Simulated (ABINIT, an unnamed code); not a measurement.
**Quasiparticle gap of TlCl (Pm-3m) in ABINIT**

How does a plane-wave GW calculation on TlCl (Pm-3m) run from the first input to the gap?

Calculated with ABINIT 10.8.3; PBE and many-body steps on it, plane waves.

The database entry behind the starting cell differs from later determinations by our own check (0.1 to 0.3 % short, probably kX units), so it need not match the best structure at ambient conditions.

**1. Starting point**

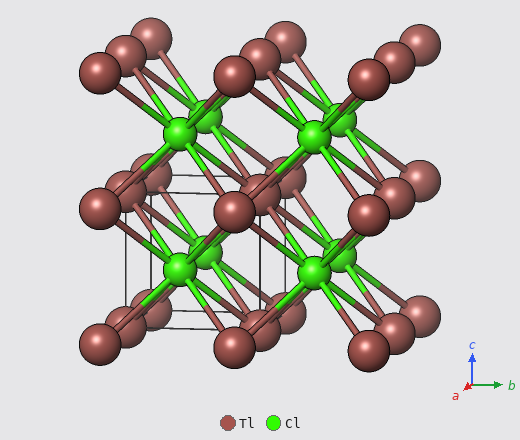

Start, viewed slightly off an axis; thallium brown, chlorine green. 2×2×2 cells are drawn. Some periodic images of atoms are drawn too.

The cell and positions come from the Crystallography Open Database and are kept as given unless a step says otherwise. Spin-orbit coupling is left out unless a step names it.

**2. Ground state**

This step: ABINIT 10.8.3; DFT, PBE, plane waves, norm-conserving pseudopotentials.

The ground-state density comes first.

Contents of run.abi:

```
acell 3*1.0 Angstrom
rprim 
  3.834000000000 0.000000000000 0.000000000000
  0.000000000000 3.834000000000 0.000000000000
  0.000000000000 0.000000000000 3.834000000000
ntypat 2
znucl 81 17
natom 2
typat 1 2
xred 
  0.000000000000 0.000000000000 0.000000000000
  0.500000000000 0.500000000000 0.500000000000
pp_dirpath "pseudos"
pseudos "Tl.upf, Cl.upf"
ecut 34
ngkpt 6 6 6
nshiftk 1
shiftk 0 0 0
kptopt 1
chksymbreak 0
nband 19
occopt 1
tolvrs 1e-10
nstep 60
prtwf 0
optforces 0
optstress 0
indata_prefix "in"
outdata_prefix "out"
tmpdata_prefix "tmp"
```

Started as:

```console
OMP_NUM_THREADS=1 mpirun -n 4 abinit run.abi > log
```

Numbers of over 12 decimals in the logs are rounded to 6 here.

Log:

```text
.Version 10.8.3 of ABINIT. v10.8.2 released Aug 2026.

 Symmetries : space group Pm -3 m (#221); Bravais cP (primitive cubic)
================================================================================
 Values of the parameters that define the memory need of the present run
     intxc =       0    ionmov =       0      iscf =       7    lmnmax =       7
     lnmax =       7     mgfft =      40  mpssoang =       4    mqgrid =    3001
     natom =       2  nloc_mem =       1    nspden =       1   nspinor =       1
    nsppol =       1      nsym =      48    n1xccc =    2501    ntypat =       2
    occopt =       1   xclevel =       2
-    mband =          19        mffmem =           1         mkmem =           5
       mpw =        3635          nfft =       64000          nkpt =          20
================================================================================
  Rough estimation (10% accuracy) of disk space for files :
================================================================================

--------------------------------------------------------------------------------
------------- Echo of variables that govern the present computation ------------
--------------------------------------------------------------------------------
 -outvars: echo values of preprocessed input variables --------
            acell      1.8897261259E+00  1.8897261259E+00  1.8897261259E+00 Bohr

      chksymbreak           0
             ecut      3.40000000E+01 Hartree
-          fftalg         312

              ixc     -101130
              kpt      0.00000000E+00  0.00000000E+00  0.00000000E+00
                       1.66666667E-01  0.00000000E+00  0.00000000E+00
                       3.33333333E-01  0.00000000E+00  0.00000000E+00
                       5.00000000E-01  0.00000000E+00  0.00000000E+00
                       1.66666667E-01  1.66666667E-01  0.00000000E+00
                       3.33333333E-01  1.66666667E-01  0.00000000E+00
                       5.00000000E-01  1.66666667E-01  0.00000000E+00
                       3.33333333E-01  3.33333333E-01  0.00000000E+00
                       5.00000000E-01  3.33333333E-01  0.00000000E+00
   [... 9 further rows ...]
                       5.00000000E-01  5.00000000E-01  3.33333333E-01
                       5.00000000E-01  5.00000000E-01  5.00000000E-01
         kptrlatt        6    0    0      0    6    0      0    0    6
          kptrlen      4.34712598E+01
P           mkmem           5
            natom           2
            nband          19
            ngfft          40      40      40
             nkpt          20
            nstep          60
             nsym          48
           ntypat           2
              occ      2.000000  2.000000  2.000000  2.000000  2.000000  2.000000
                       2.000000  2.000000  2.000000  2.000000  2.000000  2.000000
                       2.000000  2.000000  0.000000  0.000000  0.000000  0.000000
                       0.000000
        optforces           0
        optstress           0
            prtwf           0
            rprim      3.8340000000E+00  0.0000000000E+00  0.0000000000E+00
[...]
spgroup         221

           tolvrs      1.00000000E-10

             xred      0.0000000000E+00  0.0000000000E+00  0.0000000000E+00
[...]
znucl       81.00000   17.00000

================================================================================

 chkinp: Checking input parameters for consistency.

================================================================================
== DATASET  1 ==================================================================
-   mpi_nproc: 4, omp_nthreads: 1 (-1 if OMP is not activated)

--- !DatasetInfo
iteration_state: {dtset: 1, }
dimensions: {natom: 2, nkpt: 20, mband: 19, nsppol: 1, nspinor: 1, nspden: 1, mpw: 3635, }
cutoff_energies: {ecut:  34.0, pawecutdg:  -1.0, }
electrons: {nelect:   2.80000000E+01, charge:   0.00000000E+00, occopt:   1.00000000E+00, tsmear:   1.00000000E-02, }

 Real(R)+Recip(G) space primitive vectors, cartesian coordinates (Bohr,Bohr^-1):
 R(1)=  7.2452100  0.0000000  0.0000000  G(1)=  0.1380222  0.0000000  0.0000000
 R(2)=  0.0000000  7.2452100  0.0000000  G(2)=  0.0000000  0.1380222  0.0000000
 R(3)=  0.0000000  0.0000000  7.2452100  G(3)=  0.0000000  0.0000000  0.1380222
 Unit cell volume ucvol=  3.8032330E+02 bohr^3
 Angles (23,13,12)=  9.00000000E+01  9.00000000E+01  9.00000000E+01 degrees

 getcut: wavevector=  0.0000  0.0000  0.0000  ngfft=  40  40  40
         ecut(hartree)=     34.000   => boxcut(ratio)=   2.10332

--- Pseudopotential description ------------------------------------------------
- Tl Generated using ONCVPSP code by D. R. Hamann
- 81.00000  21.00000  220201                  znucl, zion, pspdat
12 -101130 3 -1 2026                          pspcod,pspxc,lmax,lloc,mmax
     nproj     2     2     2     1
  pspatm : epsatm=   25.91746799
         --- l  ekb(1:nproj) -->
[...]
3    7.670230
 pspatm: atomic psp has been read  and splines computed

- Cl Generated using ONCVPSP code by D. R. Hamann
- 17.00000   7.00000  171031                  znucl, zion, pspdat
12 -101130 2 -1 1028                          pspcod,pspxc,lmax,lloc,mmax
     nproj     2     2     2     0
  pspatm : epsatm=    9.12776517
         --- l  ekb(1:nproj) -->
[...]
pspatm: atomic psp has been read  and splines computed

   9.81266528E+02                                ecore*ucvol(ha*bohr**3)
--------------------------------------------------------------------------------

_setup2: Arith. and geom. avg. npw (full set) are    3603.218    3603.190

================================================================================

--- !BeginCycle
iteration_state: {dtset: 1, }
solver: {iscf: 7, nstep: 60, nline: 4, wfoptalg: 0, }
tolerances: {tolvrs: 1.00E-10, }

     iter   Etot(hartree)      deltaE(h)  residm     vres2
 ETOT  1  -207.34824375950    -2.073E+02 1.997E-01 1.693E+02
 ETOT  2  -207.52225097145    -1.740E-01 1.014E-02 2.097E+01
 ETOT  3  -207.52734643875    -5.095E-03 1.095E-03 5.510E-01
 ETOT  4  -207.52740159514    -5.516E-05 4.386E-04 3.911E-02
 ETOT  5  -207.52740444130    -2.846E-06 3.905E-04 1.461E-03
 ETOT  6  -207.52740489636    -4.551E-07 5.673E-04 1.453E-04
 ETOT  7  -207.52740492022    -2.386E-08 5.594E-04 3.857E-07
 ETOT  8  -207.52740492026    -4.619E-11 1.352E-03 1.887E-08
 ETOT  9  -207.52740492027    -7.617E-12 4.966E-04 2.102E-10
 ETOT 10  -207.52740492027     7.105E-13 1.028E-03 6.485E-12

 At SCF step   10       vres2   =  6.48E-12 < tolvrs=  1.00E-10 =>converged.

--- !ResultsGS
iteration_state: {dtset: 1, }
comment   : Summary of ground state results
lattice_vectors:
- [  7.2452100,   0.0000000,   0.0000000, ]
- [  0.0000000,   7.2452100,   0.0000000, ]
- [  0.0000000,   0.0000000,   7.2452100, ]
lattice_lengths: [   7.24521,    7.24521,    7.24521, ]
lattice_angles: [ 90.000,  90.000,  90.000, ] # degrees, (23, 13, 12)
lattice_volume:   3.8032330E+02
convergence: {deltae:  7.105E-13, res2:  6.485E-12, residm:  1.028E-03, diffor:  0.000E+00, }
etotal    :  -2.07527405E+02
entropy   :   0.00000000E+00
fermie    :   1.51674752E-01
cartesian_stress_tensor: null
pressure_GPa: null
xred      :
- [  0.0000E+00,   0.0000E+00,   0.0000E+00, Tl]
- [  5.0000E-01,   5.0000E-01,   5.0000E-01, Cl]
cartesian_forces: null
force_length_stats: {min: null, max: null, mean: null, }

 Integrated electronic density in atomic spheres:
 ------------------------------------------------
 Atom  Sphere_radius  Integrated_density
    1        2.00000         17.30443292
    2        2.00000          5.01227145
================================================================================

 ----iterations are completed or convergence reached----

 Mean square residual over all n,k,spin=   39.897E-07; max=  10.285E-04
 reduced coordinates (array xred) for    2 atoms
       0.000000000000      0.000000000000      0.000000000000
       0.500000000000      0.500000000000      0.500000000000
 rms dE/dt=  0.0000E+00; max dE/dt=  0.0000E+00; dE/dt below (all hartree)
    1       0.000000000000      0.000000000000      0.000000000000
    2       0.000000000000      0.000000000000      0.000000000000

 cartesian coordinates (angstrom) at end:
    1      0.000000     0.000000     0.000000
    2      1.917000     1.917000     1.917000
 length scales=  1.889726125908  1.889726125908  1.889726125908 bohr
              =  1.000000000000  1.000000000000  1.000000000000 angstroms
 prteigrs : about to open file out_EIG
 Fermi (or HOMO) energy (hartree) =   0.15167   Average Vxc (hartree)=  -0.34691
 Eigenvalues (hartree) for nkpt=  20  k points:
 kpt#   1, nband= 19, wtk=  0.00463, kpt=  0.0000  0.0000  0.0000 (reduced coord)
  -4.45095   -2.43378   -2.43378   -2.43378   -0.35479   -0.21379   -0.21379   -0.20482
  -0.20482   -0.20482   -0.01582    0.09556    0.09556    0.09556    0.43826    0.43826
   0.43905    0.43905    0.43905
 prteigrs : prtvol=0 or 1, do not print more k-points.

--- !EnergyTerms
iteration_state     : {dtset: 1, }
comment             : Components of total free energy in Hartree
kinetic             :  5.87672399789319E+01
hartree             :  5.88722385028185E+01
xc                  : -3.88935656787647E+01
Ewald energy        : -1.12215170271148E+02
psp_core            :  2.58008525867890E+00
local_psp           : -1.92749954901235E+02
non_local_psp       :  1.61117221904496E+01
total_energy        : -2.07527404920269E+02
total_energy_eV     : -5.64710837191153E+03
band_energy         : -2.57240271554880E+01

== END DATASET(S) ==============================================================
================================================================================

 -outvars: echo values of variables after computation  --------
           etotal     -2.0752740492E+02
            nband          19
             nkpt          20
          spgroup         221
 [... the other variables as echoed above ...]

 Calculation completed.
```

It took 14 s on 4 MPI ranks of Arm Neoverse V1, shared host; peak memory 0.3 GiB; 56 s of CPU time.

This step gave:

```yaml
total_energy: -5647.1084 eV
gap: 2.082 eV
k_of_the_valence_top: 0.5, 0, 0
k_of_the_conduction_bottom: 0.5, 0, 0
least_direct_gap: 2.082 eV
```

The gap is direct, at (0.500, 0.000, 0.000).

**3. Bands along the symmetry lines**

Levels along a band path, at the cheap level, show where the edges lie and whether the meshes to come will hold them.

Contents of run.abi:

```
acell 3*1.0 Angstrom
rprim 
  3.834000000000 0.000000000000 0.000000000000
  0.000000000000 3.834000000000 0.000000000000
  0.000000000000 0.000000000000 3.834000000000
ntypat 2
znucl 81 17
natom 2
typat 1 2
xred 
  0.000000000000 0.000000000000 0.000000000000
  0.500000000000 0.500000000000 0.500000000000
pp_dirpath "pseudos"
pseudos "Tl.upf, Cl.upf"
ecut 34
iscf -2
irdden 1
kptopt 0
nkpt 50
kpt 
  0.00000000 0.00000000 0.00000000
  0.00000000 0.06250000 0.00000000
  0.00000000 0.12500000 0.00000000
  0.00000000 0.18750000 0.00000000
  0.00000000 0.25000000 0.00000000
  0.00000000 0.31250000 0.00000000
  0.00000000 0.37500000 0.00000000
  0.00000000 0.43750000 0.00000000
  0.00000000 0.50000000 0.00000000
  0.06250000 0.50000000 0.00000000
  0.12500000 0.50000000 0.00000000
  0.18750000 0.50000000 0.00000000
  0.25000000 0.50000000 0.00000000
  0.31250000 0.50000000 0.00000000
  0.37500000 0.50000000 0.00000000
  0.43750000 0.50000000 0.00000000
  0.50000000 0.50000000 0.00000000
  0.43750000 0.43750000 0.00000000
  0.37500000 0.37500000 0.00000000
  0.31250000 0.31250000 0.00000000
  0.25000000 0.25000000 0.00000000
  0.18750000 0.18750000 0.00000000
  0.12500000 0.12500000 0.00000000
  0.06250000 0.06250000 0.00000000
  0.00000000 0.00000000 0.00000000
  0.06250000 0.06250000 0.06250000
  0.12500000 0.12500000 0.12500000
  0.18750000 0.18750000 0.18750000
  0.25000000 0.25000000 0.25000000
  0.31250000 0.31250000 0.31250000
  0.37500000 0.37500000 0.37500000
  0.43750000 0.43750000 0.43750000
  0.50000000 0.50000000 0.50000000
  0.43750000 0.50000000 0.43750000
  0.37500000 0.50000000 0.37500000
  0.31250000 0.50000000 0.31250000
  0.25000000 0.50000000 0.25000000
  0.18750000 0.50000000 0.18750000
  0.12500000 0.50000000 0.12500000
  0.06250000 0.50000000 0.06250000
  0.00000000 0.50000000 0.00000000
  0.50000000 0.50000000 0.50000000
  0.50000000 0.50000000 0.43750000
  0.50000000 0.50000000 0.37500000
  0.50000000 0.50000000 0.31250000
  0.50000000 0.50000000 0.25000000
  0.50000000 0.50000000 0.18750000
  0.50000000 0.50000000 0.12500000
  0.50000000 0.50000000 0.06250000
  0.50000000 0.50000000 0.00000000
istwfk *1
nband 21
nbdbuf 2
tolwfr 1e-08
nstep 40
prtwf 0
prtvol 0
indata_prefix "in"
outdata_prefix "out"
tmpdata_prefix "tmp"
```

Log:

```text
.Version 10.8.3 of ABINIT. v10.8.2 released Aug 2026.

 Symmetries : space group Pm -3 m (#221); Bravais cP (primitive cubic)
[... echo of the input left out ...]
== DATASET  1 ==================================================================
-   mpi_nproc: 4, omp_nthreads: 1 (-1 if OMP is not activated)

--- !DatasetInfo
iteration_state: {dtset: 1, }
dimensions: {natom: 2, nkpt: 50, mband: 21, nsppol: 1, nspinor: 1, nspden: 1, mpw: 3695, }
cutoff_energies: {ecut:  34.0, pawecutdg:  -1.0, }
electrons: {nelect:   2.80000000E+01, charge:   0.00000000E+00, occopt:   1.00000000E+00, tsmear:   1.00000000E-02, }

 Real(R)+Recip(G) space primitive vectors, cartesian coordinates (Bohr,Bohr^-1):
 R(1)=  7.2452100  0.0000000  0.0000000  G(1)=  0.1380222  0.0000000  0.0000000
 R(2)=  0.0000000  7.2452100  0.0000000  G(2)=  0.0000000  0.1380222  0.0000000
 R(3)=  0.0000000  0.0000000  7.2452100  G(3)=  0.0000000  0.0000000  0.1380222
 Unit cell volume ucvol=  3.8032330E+02 bohr^3
 Angles (23,13,12)=  9.00000000E+01  9.00000000E+01  9.00000000E+01 degrees

 getcut: wavevector=  0.0000  0.0000  0.0000  ngfft=  40  40  40
         ecut(hartree)=     34.000   => boxcut(ratio)=   2.10332

--- Pseudopotential description ------------------------------------------------
- Tl Generated using ONCVPSP code by D. R. Hamann
- 81.00000  21.00000  220201                  znucl, zion, pspdat
12 -101130 3 -1 2026                          pspcod,pspxc,lmax,lloc,mmax
     nproj     2     2     2     1
  pspatm : epsatm=   25.91746799
         --- l  ekb(1:nproj) -->
             0   15.652818    1.765788
             1    7.550351    1.235040
             2    3.870454    0.539641
             3    7.670230
 pspatm: atomic psp has been read  and splines computed

- Cl Generated using ONCVPSP code by D. R. Hamann
- 17.00000   7.00000  171031                  znucl, zion, pspdat
12 -101130 2 -1 1028                          pspcod,pspxc,lmax,lloc,mmax
     nproj     2     2     2     0
  pspatm : epsatm=    9.12776517
         --- l  ekb(1:nproj) -->
[...]
pspatm: atomic psp has been read  and splines computed

--------------------------------------------------------------------------------

================================================================================
 prteigrs : about to open file out_EIG
 Non-SCF case, kpt    1 (  0.00000  0.00000  0.00000), residuals and eigenvalues=
  6.56E-09  2.23E-09  2.80E-09  9.57E-09  3.61E-09  3.44E-09  7.49E-09  2.98E-09
  4.32E-09  5.34E-09  2.54E-09  1.89E-09  2.45E-09  3.65E-09  2.62E-09  7.58E-09
  2.27E-09  6.99E-09  7.53E-09  2.70E-05  8.19E-08
 -4.4509E+00 -2.4338E+00 -2.4338E+00 -2.4338E+00 -3.5479E-01 -2.1379E-01
 -2.1379E-01 -2.0482E-01 -2.0482E-01 -2.0482E-01 -1.5821E-02  9.5562E-02
  9.5562E-02  9.5562E-02  4.3826E-01  4.3826E-01  4.3905E-01  4.3905E-01
[...]
Non-SCF case, kpt    3 (  0.00000  0.12500  0.00000), residuals and eigenvalues=
[...]
5.82E-09  6.99E-09  4.71E-09  1.63E-04  7.56E-05
[...]
Non-SCF case, kpt   49 (  0.50000  0.50000  0.06250), residuals and eigenvalues=
[...]
Non-SCF case, kpt   50 (  0.50000  0.50000  0.00000), residuals and eigenvalues=
[...]
-2.0697E-01 -2.0697E-01 -2.0569E-01 -2.0238E-01  2.8099E-02  4.1896E-02
  4.1896E-02  1.1301E-01  3.3131E-01  3.3131E-01  4.6042E-01  4.6295E-01
[...]
--- !ResultsGS
iteration_state: {dtset: 1, }
comment   : Summary of ground state results
lattice_vectors:
- [  7.2452100,   0.0000000,   0.0000000, ]
- [  0.0000000,   7.2452100,   0.0000000, ]
- [  0.0000000,   0.0000000,   7.2452100, ]
lattice_lengths: [   7.24521,    7.24521,    7.24521, ]
lattice_angles: [ 90.000,  90.000,  90.000, ] # degrees, (23, 13, 12)
lattice_volume:   3.8032330E+02
convergence: {deltae:  0.000E+00, res2:  0.000E+00, residm:  9.966E-09, diffor:  0.000E+00, }
etotal    :  -2.07527405E+02
entropy   :   0.00000000E+00
fermie    :   1.51674752E-01
cartesian_stress_tensor: null
pressure_GPa: null
xred      :
- [  0.0000E+00,   0.0000E+00,   0.0000E+00, Tl]
- [  5.0000E-01,   5.0000E-01,   5.0000E-01, Cl]
cartesian_forces: null
force_length_stats: {min: null, max: null, mean: null, }

 Integrated electronic density in atomic spheres:
 ------------------------------------------------
 Atom  Sphere_radius  Integrated_density
[...]
================================================================================

 ----iterations are completed or convergence reached----

 Mean square residual over all n,k,spin=   49.840E-10; max=  99.655E-10
 reduced coordinates (array xred) for    2 atoms
       0.000000000000      0.000000000000      0.000000000000
       0.500000000000      0.500000000000      0.500000000000

 cartesian coordinates (angstrom) at end:
    1      0.000000     0.000000     0.000000
    2      1.917000     1.917000     1.917000
 length scales=  1.889726125908  1.889726125908  1.889726125908 bohr
              =  1.000000000000  1.000000000000  1.000000000000 angstroms
 prteigrs : about to open file out_EIG
 Eigenvalues (hartree) for nkpt=  50  k points:
 kpt#   1, nband= 21, wtk=  1.00000, kpt=  0.0000  0.0000  0.0000 (reduced coord)
[...]
kpt#   2, nband= 21, wtk=  1.00000, kpt=  0.0000  0.0625  0.0000 (reduced coord)
[...]
kpt#   3, nband= 21, wtk=  1.00000, kpt=  0.0000  0.1250  0.0000 (reduced coord)
[...]
kpt#  49, nband= 21, wtk=  1.00000, kpt=  0.5000  0.5000  0.0625 (reduced coord)
[...]
0.44385    0.46496    0.56982    0.56982    0.59561
 kpt#  50, nband= 21, wtk=  1.00000, kpt=  0.5000  0.5000  0.0000 (reduced coord)
  -4.45086   -2.43379   -2.43379   -2.43377   -0.34165   -0.21025   -0.20697   -0.20697
  -0.20569   -0.20238    0.02810    0.04190    0.04190    0.11301    0.33131    0.33131
   0.46042    0.46295    0.56725    0.56725    0.57450

== END DATASET(S) ==============================================================
================================================================================

 -outvars: echo values of variables after computation  --------
            nband          21
             nkpt          50
          spgroup         221
 [... the other variables as echoed above ...]

 Calculation completed.
```

The job ended after 17 s (4 MPI ranks; peak memory 0.3 GiB; 66 s of CPU time).

This step gave:

| Quantity | Value |
| --- | --- |
| gap | 2.082 eV |
| k of the valence top | 0, 0.5, 0 |
| k of the conduction bottom | 0, 0.5, 0 |
| least direct gap | 2.082 eV |

The gap is 2.082 eV, as in the run before at this level.

Electronic bands along the path, in eV, zero at the top of the highest filled band:

```csv
point,band 11,band 12,band 13,band 14,band 15,band 16,band 17,band 18
Γ,-4.56,-1.53,-1.53,-1.53,7.80,7.80,7.82,7.82
X,-5.44,-1.10,-1.10,0.00,2.08,6.56,6.56,8.73
M,-3.36,-2.99,-2.99,-1.05,4.89,4.89,8.40,8.47
Γ,-4.56,-1.53,-1.53,-1.53,7.80,7.80,7.82,7.82
R,-2.16,-2.02,-2.02,-2.02,2.54,2.54,2.54,12.84
X,-5.44,-1.10,-1.10,0.00,2.08,6.56,6.56,8.73
jump to R,-2.16,-2.02,-2.02,-2.02,2.54,2.54,2.54,12.84
M,-3.36,-2.99,-2.99,-1.05,4.89,4.89,8.40,8.47
```

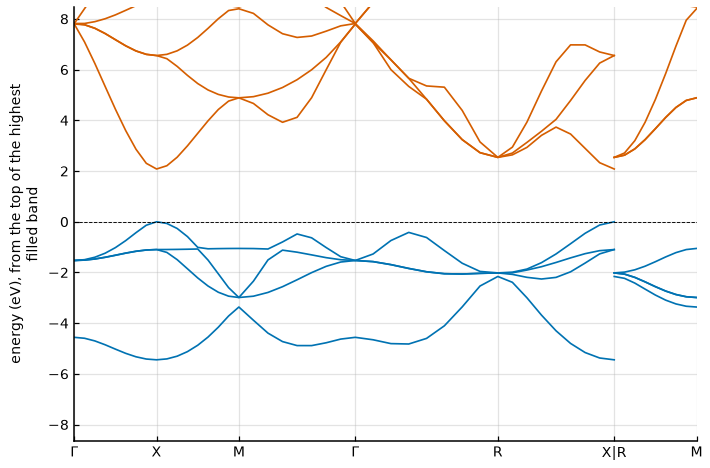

Electronic bands along the path; lines of filled and empty bands in two colours.

(Part 1 of 2 ends here.)

[Paths, hosts, dates, memory and timing lines, banners, echoed tables and standing remarks are left out of the program output.]

[Logs are printed without paths, hosts, clocks, repeated set-up lines and the standing remarks that a program may print on its own settings, such as how far it seeks lower states.]

[Runs of the session that timed out or met a known fault of the program may be left out.]

[Hosts, paths, dates, database ids (printed as entryN), source tags and the programs' standing remarks are cut or masked in the printed files.]

[G0W0 gaps are taken among the corrected bands and points alone; a level outside them can change the order at an edge.]

[Where the unnamed code stands beside ABINIT at settings called matched, ABINIT's density can come from a denser mesh and the files from another edition; pairs whose starting gaps differed by over 0.03 eV were left out, so agreement reads better than it is.]
